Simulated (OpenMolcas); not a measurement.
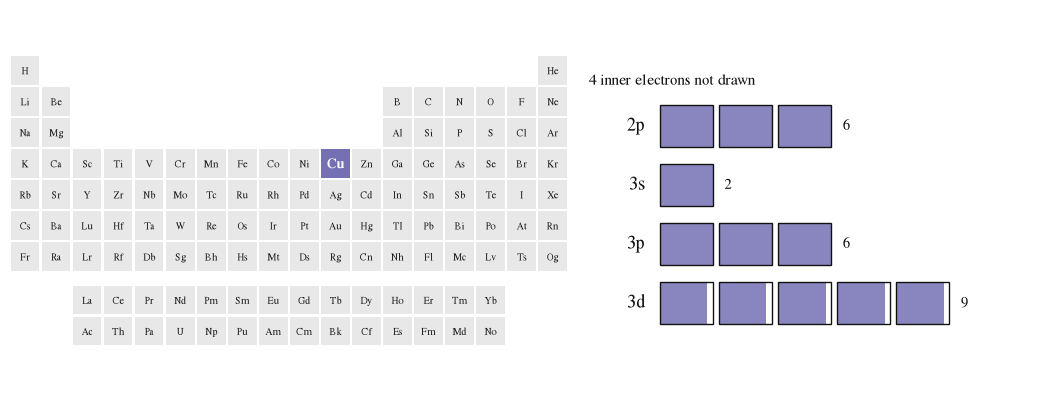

**Figure 1.** Left, the place of copper in the periodic table; right, the outer shells of the leading configuration of the lowest level: a box for each of the 2l + 1 orbitals, shaded by the share of the shell that is filled, with the electron count at the right.

# Multiconfigurational calculation for Cu²⁺

System: Cu²⁺, among 4 point charges of −3 e at 2.21 Å, tetrahedron (Td), whose field is part of the energies.
Method: state-averaged SS-CASPT2, IPEA shift 0.25, imaginary shift 0.1 hartree, closed shells 3s 3p correlated, active space 9 electrons in the shell 3d, basis ANO-RCC-VDZP, DKH2 scalar Hamiltonian, spin-orbit coupling by RASSI with atomic mean-field integrals (OpenMolcas).

**Input**
```
&GATEWAY
Coord
1

Cu 0.0 0.0 0.0
Basis=ANO-RCC-VDZP
Group=NoSym
NoMove
AngMom=0.0 0.0 0.0
AMFI
XField
4 Angstrom 0
1.275944 1.275944 1.275944 -3.000000
1.275944 -1.275944 -1.275944 -3.000000
-1.275944 1.275944 -1.275944 -3.000000
-1.275944 -1.275944 1.275944 -3.000000
&SEWARD
&RASSCF
FileOrb=start.orb
Symmetry=1
Spin=2
nActEl=9 0 0
Inactive=9
Ras2=5
CIRoot=5 5 1
SDav=5
CIMx=300
Iter=120 100
PrWF=0.3
OrbListing=Nothing
MaxOrb=0
>>> COPY $Project.JobIph JOB001
&RASSI
NrOfJobIphs=1 5
1 2 3 4 5
IphNames
JOB001
EJob
SpinOrbit
DIPRint=1.0
SOCoupling=1000.0
Subsets=2
Property=9
'ANGMOM' 1 'ANGMOM' 2 'ANGMOM' 3 'MLTPL  1' 1 'MLTPL  1' 2 'MLTPL  1' 3
'AMFI' 1 'AMFI' 2 'AMFI' 3
SOProperty=3
'ANGMOM' 1 'ANGMOM' 2 'ANGMOM' 3
>>> COPY JOB001 $Project.JobIph
&CASPT2
Multistate=5 1 2 3 4 5
NoMult
Frozen=5
IPEA=0.25
Imaginary=0.1
MaxIter=60
WThr=0.0 0.3 0.05
PrWF=0.5
NoMix
```

The file start.orb holds starting orbitals from an earlier step. A driver script formed the levels outside the program, from RASSI's spin-orbit matrix and the CASPT2 energies (for multi-state variants, the effective Hamiltonian), averaged over the components of each term or state. The log and the time are those of the CASPT2 step.

Hardware: 1 CPU thread, shared host.

**Log (extracts)**
```
--- CASPT2 ---
Orbital specifications:
      -----------------------

      Symmetry species                           1
                                                 a
      Frozen orbitals                            5
      Inactive orbitals                          4
      Active orbitals                            5
      Secondary orbitals                        20
      Deleted orbitals                           0
      Number of basis functions                 34
Type of calculation                        SS-CASPT2
      Fock operator                              state-specific
      IPEA shift                                 0.25
      Real shift                                 0.00
      Imaginary shift                            0.10
      The input orbitals will be transformed to quasi-canonical
Reference energy:       -1657.9663707973
      E2 (Non-variational):      -0.5288174224
      Shift correction:          -0.0001274731
      E2 (Variational):          -0.5289448955
      Total energy:           -1658.4953156928
      Residual norm:              0.0000000814
      Reference weight:           0.93084
      Contributions to the CASPT2 correlation energy
      Active & Virtual Only:         -0.3037737638
      One Inactive Excited:          -0.1754498162
      Two Inactive Excited:          -0.0495938424
Reference energy:       -1657.9663707973
      E2 (Non-variational):      -0.5288315569
      Shift correction:          -0.0001277418
      E2 (Variational):          -0.5289592987
      Total energy:           -1658.4953300960
      Residual norm:              0.0000000809
      Reference weight:           0.93083
      Contributions to the CASPT2 correlation energy
      Active & Virtual Only:         -0.3037839426
      One Inactive Excited:          -0.1754537721
      Two Inactive Excited:          -0.0495938422
::    CASPT2 Root  1     Total energy:  -1658.49531569
::    CASPT2 Root  2     Total energy:  -1658.49533010
::    CASPT2 Root  3     Total energy:  -1658.49537272
::    CASPT2 Root  4     Total energy:  -1658.48957106
::    CASPT2 Root  5     Total energy:  -1658.48957132
```

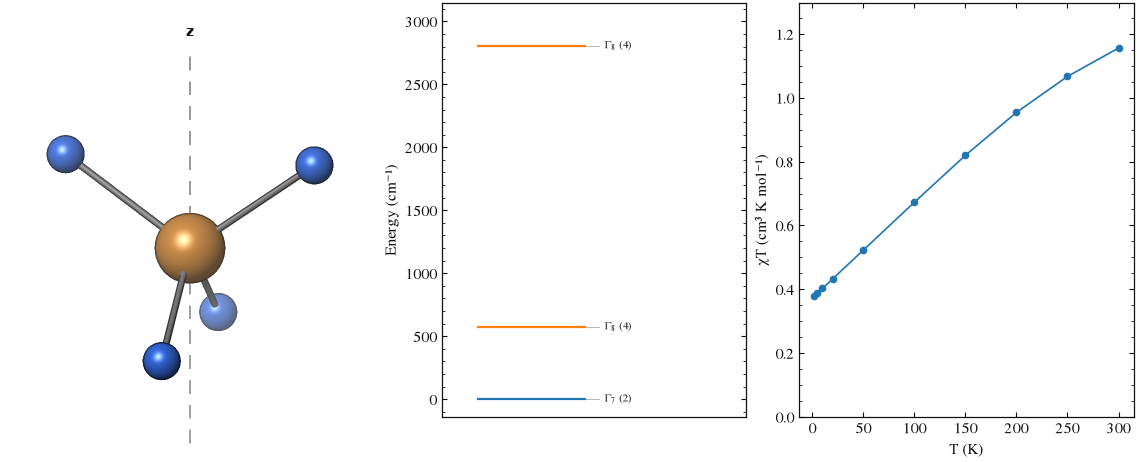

**Figure 2.** Cu²⁺ (3d⁹) among 4 point charges of −3 e at 2.21 Å, arranged as: tetrahedron (Td), with its levels and susceptibility. Labels give the representation in O, Td, D4 or D3 as the site allows (double group for half-integer spin) where it could be assigned and, in brackets, the degeneracy; spin-free states, where drawn, share the zero of the spin-orbit levels. Powder susceptibility by Van Vleck's formula. The ground level is Γ₇, a Kramers doublet, 100 % from states of spin multiplicity 2. Its principal g values are 1.99, 1.99 and 1.99, isotropic. The next level lies at 573 cm⁻¹ (Γ₈). χT is 0.378 cm³ K mol⁻¹ at 2 K and 1.16 at 300 K, an effective moment of 3.04 μB.

**Results in brief**

| quantity | value |
| --- | --- |
| outcome | converged |
| energy of the lowest spin-free term | −1658.49534 hartree |
| energy of the lowest spin-orbit level | −1658.49919 hartree |
| CASPT2 correlation energy | −0.5290 hartree |
| largest spread among components of a term | 12.5 cm⁻¹ |
| lowest reference weight | 0.931 |

**Notes**

To bear in mind: point charges lack covalency, field too small at true ligand charges.

Run time: the OpenMolcas run behind this took 0.36 s of wall time on one thread (processor not recorded).
